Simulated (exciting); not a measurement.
# Electron–core-hole interaction in the F K spectrum of LiAsF6, part 3 of 3

Aim: the F K absorption edge of LiAsF6 with the electron–hole interaction treated explicitly, and what each term of the kernel does.

exciting sodium; X-ray absorption, core-level Bethe-Salpeter equation, exchange and statically screened direct term, Tamm-Dancoff, all-electron LAPW+lo LDA.

So far. Step 5 (Independent particles): Maxima (height): 0.7 eV (0.52), 6.4 eV (0.59), 10.6 eV (0.62), 11.8 eV (0.58) and 17.4 eV (0.23); 1 lower ones aren't listed. Against the singlet run the r.m.s. difference is 91 %. Moving the earlier curve by +4.7 eV leaves 41 %. The highest maximum lies at 10.6 eV (0.62), against -4.3 eV (1.00). Step 6 (Exchange alone): Maxima (height): 0.7 eV (0.51), 6.4 eV (0.58), 10.7 eV (0.62), 11.8 eV (0.59) and 17.4 eV (0.23); 1 lower ones aren't listed.

**8. Coarser mesh**

Changed against the first singlet run: k mesh from 3×3×3 to 2×2×2.

input.xml

```
<input>
  <title>LiAsF6</title>
  <structure speciespath="." autormt="false" epslat="1.0e-5">
    <crystal>
      <basevect>4.6168755223 2.6655543256 8.1712307263</basevect>
      <basevect>-4.6168755223 2.6655543256 8.1712307263</basevect>
      <basevect>0.0000000000 -5.3311086512 8.1712307263</basevect>
    </crystal>
    <species speciesfile="As.xml" rmt="1.852">
      <atom coord="0.0000000000 0.0000000000 0.0000000000"/>
    </species>
    <species speciesfile="F.xml" rmt="1.342">
      <atom coord="0.2292294700 0.6499861600 0.8881043600"/>
      <atom coord="0.8881043600 0.2292294700 0.6499861600"/>
      <atom coord="0.6499861600 0.8881043600 0.2292294700"/>
      <atom coord="0.1118956400 0.7707705300 0.3500138400"/>
      <atom coord="0.3500138400 0.1118956400 0.7707705300"/>
      <atom coord="0.7707705300 0.3500138400 0.1118956400"/>
    </species>
    <species speciesfile="Li.xml" rmt="1.946">
      <atom coord="0.5000000000 0.5000000000 0.5000000000"/>
    </species>
  </structure>
  <groundstate do="skip" xctype="LDA_PW" ngridk="3 3 3" rgkmax="6.5" gmaxvr="14" nempty="8" swidth="0.001" maxscl="100" epsengy="1e-5"/>
  <xs xstype="BSE" ngridk="2 2 2" ngridq="2 2 2" vkloff="0.097 0.273 0.493" rgkmax="6.5" nempty="35" gqmax="3" lmaxapwwf="5" lmaxemat="2" broad="0.01654" tevout="true">
    <energywindow intv="23.551 25.168" points="439"/>
    <screening screentype="full" nempty="60"/>
    <BSE xas="true" xasspecies="2" xasatom="1" xasedge="K" bsetype="singlet" nstlxas="1 31"/>
    <qpointset>
      <qpoint>0 0 0</qpoint>
    </qpointset>
    <plan>
      <doonly task="xsgeneigvec"/>
      <doonly task="writepmatxs"/>
      <doonly task="scrgeneigvec"/>
      <doonly task="scrwritepmat"/>
      <doonly task="screen"/>
      <doonly task="scrcoulint"/>
      <doonly task="exccoulint"/>
    </plan>
  </xs>
</input>
```

input.xml for the last start (plan only)

```
  <plan>
    <doonly task="bse"/>
  </plan>
```

Launch:

```bash
OMP_NUM_THREADS=1 mpirun -n 4 exciting
OMP_NUM_THREADS=4 exciting
```

Numbers of over 12 decimals in the logs are rounded to 6 here.

The log of the run:

```text
| EXCITING SODIUM started for task xsgeneigvec ( 301)                          =
One-shot GS runs for BSE calculations
One-shot GS runs for k+qmt/2 grids
Info(xsgeneigvec): Generating eigenvectors for Q-point      1
Info(xsgeneigvec): Generation of eigenvectors finished
| EXCITING SODIUM started for task writepmatxs ( 320)                          =
Info(writepmatxs): Momentum matrix elements finished
| EXCITING SODIUM started for task scrgeneigvec ( 401)                         =
One-shot GS runs for BSE calculations
One-shot GS runs for k+qmt/2 grids
[...]
Info(setup_bse_block): Setting up RR part of hamiltonian
Info(setup_bse_block): Singlet spin state
Info(bse): Diagonalizing RR Hamiltonian (TDA)
Info(bse): Invoking Lapack routine ZHEEVR
       496 eigen solutions found in the interval:
         i1=       1 i2=     496
Info(bse): Writing excition energies and oscillator strengths to text file.
Info(makespectrum_dist): Making spectrum using formula for coupling with time reversed AR basis.
Info(makespectrum_dist): Using formalism for vanishing momentum transfer.
Info(writederived): Writing quantities derived from the macroscopic dielectric function.
Info(bselauncher): Spectrum finished for iqmt=  1
Info(bselauncher): All done for BSE type singlet
```

The job ended after 5.4 min (4 MPI ranks of Intel Xeon at 2.50GHz (Skylake/Cascade Lake), shared host).

These settings are cheaper. Against the singlet run the r.m.s. difference is 8 %. The first bright state moves from -4.24 to -4.17 eV. The lowest bare transition of this run lies at 0.30 eV, against 0.15. A coarse mesh samples few band energies, and it inflates the long-range part of the attraction.

```
E (eV)  first run  this run
  -7.0       0.03      0.03
  -6.0       0.07      0.06
  -5.0       0.27      0.23
  -4.0       0.79      0.88
  -3.0       0.13      0.15
  -2.0       0.06      0.07
  -1.0       0.09      0.09
   0.0       0.08      0.07
   1.0       0.18      0.17
   2.0       0.90      0.87
   3.0       0.49      0.49
   4.0       0.39      0.36
   5.0       0.38      0.37
   6.0       0.50      0.54
   7.0       0.50      0.45
   8.0       0.41      0.42
   9.0       0.34      0.35
  10.0       0.19      0.20
  11.0       0.14      0.15
  12.0       0.09      0.10
  13.0       0.09      0.08
  14.0       0.10      0.09
  15.0       0.13      0.14
  16.0       0.12      0.11
  17.0       0.08      0.08
  18.0       0.07      0.08
  19.0       0.08      0.08
  20.0       0.08      0.08
  21.0       0.09      0.10
  22.0       0.08      0.10
```

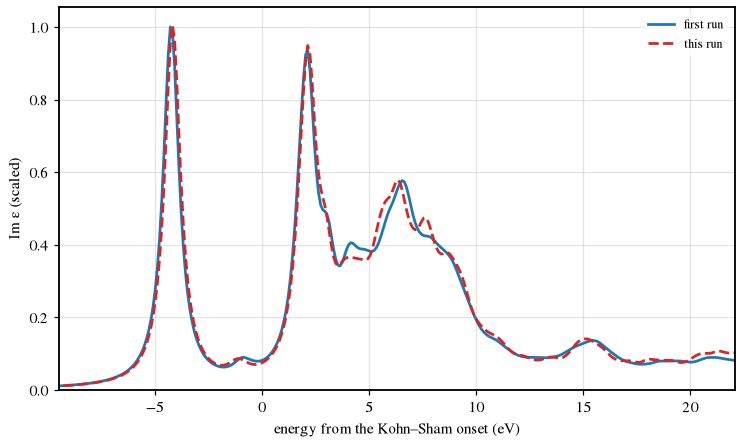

This run beside the first singlet run.

**9. From independent particles to the full kernel**

```
  level  curve passes 0.15 (eV)  highest maximum (eV)  its height
     IP                    -0.1                  10.6        0.62
    RPA                    -0.1                  10.7        0.62
singlet                    -5.3                  -4.3        1.00
```

```
E (eV)    IP   RPA  singlet
  -7.0  0.00  0.00     0.03
  -6.0  0.01  0.01     0.07
  -5.0  0.01  0.01     0.27
  -4.0  0.01  0.01     0.79
  -3.0  0.01  0.01     0.13
  -2.0  0.02  0.02     0.06
  -1.0  0.05  0.04     0.09
   0.0  0.19  0.18     0.08
   1.0  0.42  0.43     0.18
   2.0  0.08  0.08     0.90
   3.0  0.05  0.05     0.49
   4.0  0.06  0.06     0.39
   5.0  0.19  0.18     0.38
   6.0  0.53  0.51     0.50
   7.0  0.38  0.38     0.50
   8.0  0.30  0.30     0.41
   9.0  0.42  0.42     0.34
  10.0  0.57  0.56     0.19
  11.0  0.57  0.58     0.14
  12.0  0.57  0.58     0.09
  13.0  0.44  0.46     0.09
  14.0  0.26  0.27     0.10
  15.0  0.18  0.18     0.13
  16.0  0.16  0.17     0.12
  17.0  0.22  0.22     0.08
  18.0  0.21  0.21     0.07
  19.0  0.13  0.13     0.08
  20.0  0.13  0.13     0.08
  21.0  0.15  0.15     0.09
  22.0  0.14  0.15     0.08
```

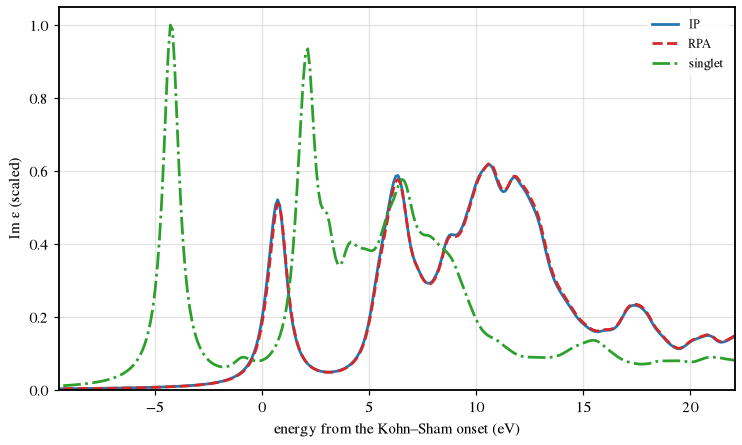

The spectrum at each level.

**10. Outcome**

```json
{
 "absorber and edge": "F K, atom 2",
 "surroundings": "1 As at 1.74 Å and 1 Li at 2.00 Å (bent, 144°, site symmetry 1)",
 "first bright state": "-4.24 eV from the Kohn–Sham onset, on this mesh",
 "highest maximum": "-4.3 eV",
 "cost of the BSE run": "25 min on 4 MPI ranks of Intel Xeon at 2.50GHz (Skylake/Cascade Lake), shared host; the last task ran on as many threads"
}
```

In words: Is a core exciton bound? Yes on this mesh: the first bright state (over 5 % of the brightest) lies at -4.24 eV from the Kohn–Sham onset and at -4.39 eV from the lowest bare transition of its own mesh; weaker or dark states reach down to -4.29 eV. Exchange alone changes the independent-particle spectrum by 2 % r.m.s. With 27 k points the binding energies are rough, and fine structure above the first lines is partly noise of the mesh. Exchange and the short-range direct term aren't converged in the kernel cutoff. The zero comes from the unshifted 3×3×3 ground-state mesh; it is exact only where the band minimum lies on that mesh. The Kohn–Sham onset, 653 eV, is no photon energy: the scale needs a rigid shift. Bands and screening come from semilocal DFT, whose small gap overscreens. Vibrations and energy-dependent lifetimes are left out. The structure is a Materials Project entry, computed there, and may be a hypothetical form.

[Banner, clock and machine lines of the logs are left out without a mark of their own.]

[Logs are printed without paths, hosts, clocks, repeated set-up lines and the standing remarks that a program may print on its own settings, such as how far it seeks lower states.]

[Hosts, paths, dates, database ids (printed as entryN), source tags and the programs' standing remarks are cut or masked in the printed files.]
